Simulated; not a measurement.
# ZrSe2: optical spectrum from first principles, part 2 of 2

Aim: the dielectric function of ZrSe2, and the optical constants that follow from it. The cell comes from an older database entry, whose edges can differ from later determinations, mostly by under a per cent.

DFT, PBE, plane-wave PAW, default files, scalar-relativistic, independent-particle optical response without local fields.

So far. Step 2 (Ground state and bands): There is a gap, 0.37 eV on the path, so no carriers' term is needed. The cell is left with a pressure of 2.0 GPa and forces up to 0.28 eV/Å, as it stands unrelaxed at this level.

The database entry behind the starting cell differs from later determinations by our own check (c about 0.8 % long), so it need not match the best structure at ambient conditions.

### 3. Spectrum (continued)

Re ε against photon energy:

```tsv
photon energy (eV)	E ∥ x or y	E ∥ z
0	16.1	10.3
1	22.8	13.2
2	3.08	6.25
3	3.12	6.77
4	5.77	9.90
5	2.13	4.05
6	-2.32	0.404
7	-1.68	1.57
8	0.164	-0.882
9	-0.0881	-1.38
10	-1.11	-0.774
11	-0.213	-0.575
12	-0.377	-0.397
13	-1.06	-1.38
14	-0.654	-1.03
15	-0.952	-0.785
16	-0.477	-0.357
17	-0.250	-0.274
18	9.8e-5	-0.0474
19	0.156	0.0954
20	0.263	0.232
```

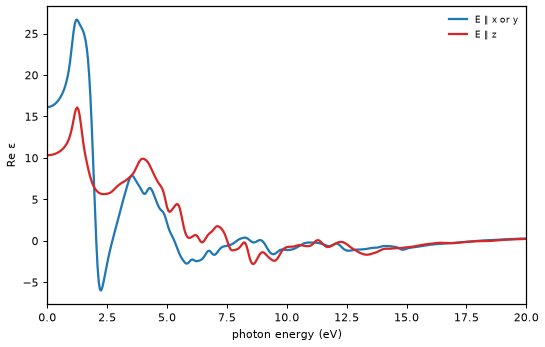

Re ε against photon energy.

The loss function −Im 1/ε at q → 0 has structure finer than the step of the table below, so its rows give means over 1 eV, whole bins alone (the curve runs from 0 to 20 eV). Peaks (eV: height): E ∥ x or y 18.0: 3.55; E ∥ z 18.9: 3.73.

The loss function −Im 1/ε at q → 0 by energy loss; means over each step:

```tsv
energy loss (eV)	E ∥ x or y	E ∥ z
1	0.00510	0.00867
2	0.0435	0.0735
3	0.133	0.0623
4	0.0738	0.0478
5	0.0860	0.0828
6	0.131	0.119
7	0.232	0.156
8	0.287	0.159
9	0.239	0.196
10	0.335	0.355
11	0.428	0.412
12	0.380	0.399
13	0.420	0.308
14	0.580	0.448
15	0.563	0.649
16	1.04	1.25
17	1.95	1.67
18	3.32	2.63
19	2.86	3.33
```

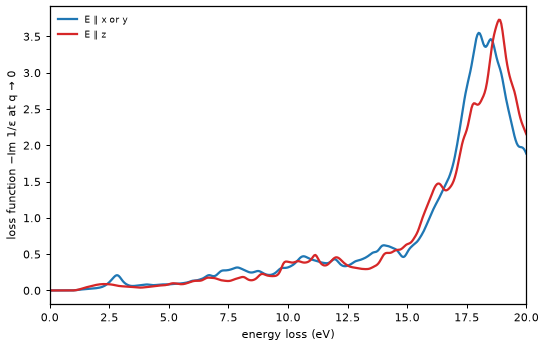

Loss function −Im 1/ε at q → 0 against energy loss.

The refractive index n and extinction k by photon energy:

```tsv
photon energy (eV)	n, E ∥ x or y	k, E ∥ x or y	n, E ∥ z	k, E ∥ z
0	4.02	0	3.21	0
2	4.02	3.62	2.78	1.23
4	2.83	1.50	3.27	0.885
6	1.54	2.16	2.03	1.93
8	1.31	1.25	1.52	1.79
10	0.946	1.42	0.900	1.26
12	0.984	1.16	0.938	1.13
14	0.623	1.02	0.470	1.12
16	0.336	0.768	0.379	0.708
18	0.375	0.375	0.412	0.466
20	0.554	0.209	0.526	0.211
```

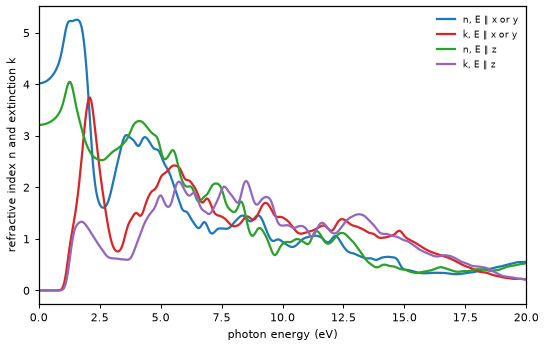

Refractive index n and extinction k, plotted against photon energy.

Values under 1 per cm are given as 1. Absorption coefficient against photon energy:

```tsv
photon energy (eV)	E ∥ x or y (1/cm)	E ∥ z (1/cm)
0.00	1	1
2.00	7.3e5	2.5e5
4.00	6.1e5	3.6e5
6.00	1.3e6	1.2e6
8.00	1.0e6	1.4e6
10.00	1.4e6	1.3e6
12.00	1.4e6	1.4e6
14.00	1.4e6	1.6e6
16.00	1.2e6	1.1e6
18.00	6.8e5	8.5e5
20.00	4.2e5	4.3e5
```

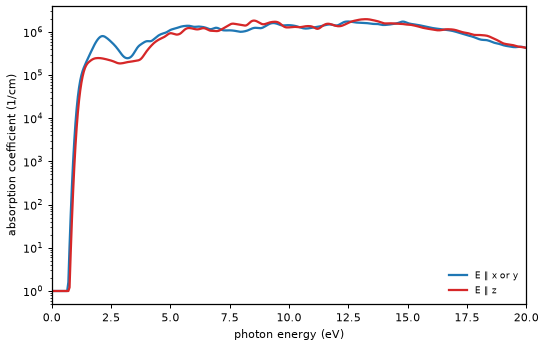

Absorption coefficient against photon energy.

Optical constants at common wavelengths, from n + ik = √ε:

```tsv
wavelength (nm)	n xy	k xy	R (%) xy	1/α xy	n z	k z	R (%) z	1/α z
1550	4.38	0.001	39.5	168 µm	3.41	0.000	29.9	over 1 mm
800	5.25	1.666	49.8	38 nm	3.54	1.260	36.2	51 nm
532	2.00	3.032	56.0	14 nm	2.57	0.975	24.9	43 nm
450	1.64	1.502	28.9	24 nm	2.56	0.687	22.1	52 nm
405	2.12	0.842	18.8	38 nm	2.70	0.622	23.3	52 nm
308	2.82	1.498	33.0	16 nm	3.27	0.917	31.5	27 nm
193	1.27	1.972	43.9	7.8 nm	1.83	1.871	36.4	8.2 nm
```

Rows near the edge hang on the gap, which this functional as a rule makes too small, and phonon-assisted absorption is left out.

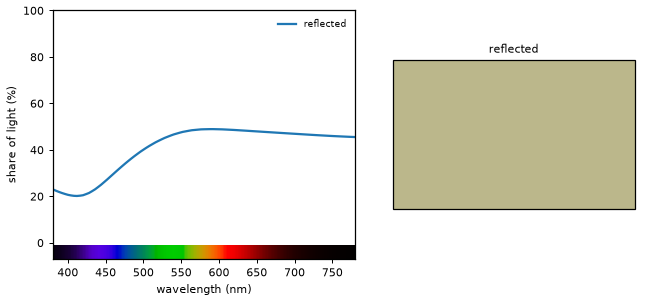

Light reflected across the visible range, with the colour that it makes of daylight (sRGB).

In reflection the computed colour is yellow: x = 0.353, y = 0.387, luminous reflectivity 46 %.

The f-sum over the summed bands holds 23.2 of the cell's 44 electrons outside the frozen cores, 32 of which lie in bands more than 12 eV below the Fermi level, whose transitions come at higher energies. Up to 20 eV the strength has a mean oscillator energy of 4.4 eV, well above the main peak, so higher transitions carry much of it.

### 4. Outcome

| Property | Result |
| --- | --- |
| gap on the path | 0.372 eV |
| least direct gap on the path | 1.05 eV |
| electronic dielectric constant ε∞, mean over x, y and z (by symmetry where fewer were run) (independent particles) | 14.2 |
| absorption onset, first axis (α over 10⁴ cm⁻¹, or the direct gap if that lies higher) | 1.05 eV |
| main peak of Im epsilon, first axis | 1.93 eV |
| photocurrent from vertical transitions in a film 500 nm thick on a perfect mirror (two passes), AM1.5G, no front reflection, all carriers collected | 45.4 mA/cm² |

In words: At this level (PBE, independent particles) ZrSe2 has a mean ε∞ = 14.2 and n = 4.38 at 1550 nm (E ∥ x); absorption sets in near 1.1 eV, and Im ε peaks at 1.9 eV (E ∥ x). The gap is indirect (0.37 eV), so absorption without phonons can begin only at the direct gap of 1.05 eV. Absorption passes 10⁴ cm⁻¹ from the direct gap on, 1.05 eV, in the infrared, so it absorbs across the visible. Distinct maxima of Im ε, read by a parabola through the highest points, lie at 1.93 eV (30), 5.00 eV (12) and 9.13 eV (4.5) for E ∥ x or y. The static values by axis are 16.14 (xy), 10.32 (z). The f-sum over the summed bands holds 23.2 of the cell's 44 electrons outside the frozen cores, 32 of which lie in bands more than 12 eV below the Fermi level, whose transitions come at higher energies. Up to 20 eV the strength has a mean oscillator energy of 4.4 eV, well above the main peak, so higher transitions carry much of it. In reflection the computed colour is yellow: x = 0.353, y = 0.387, luminous reflectivity 46 %. Excitons and phonon-assisted transitions are missing, and so are local fields; PBE gaps are as a rule too small, which pulls the onset down and ε∞ up. In the base run ε includes the program's bounded estimate of what the bands above those summed add.

Wall times in the study that this comes from, which may hold more runs than are used here (PBE, ZrSe2, 3 atoms, k-mesh 7×7×4, cutoff 420 eV), all on 4 threads of Intel Xeon Platinum 8259CL at 2.50GHz (Skylake/Cascade Lake), shared host:

| run | dense mesh | wall time |
| --- | --- | --- |
| SCF and bands | – | 2 s |
| SCF and optical response | 9×9×4 | 74 s |

[Logs are printed without paths, hosts, clocks, repeated set-up lines and the standing remarks that a program may print on its own settings, such as how far it seeks lower states.]

[Hosts, paths, dates, database ids (printed as entryN), source tags and the programs' standing remarks are cut or masked in the printed files.]
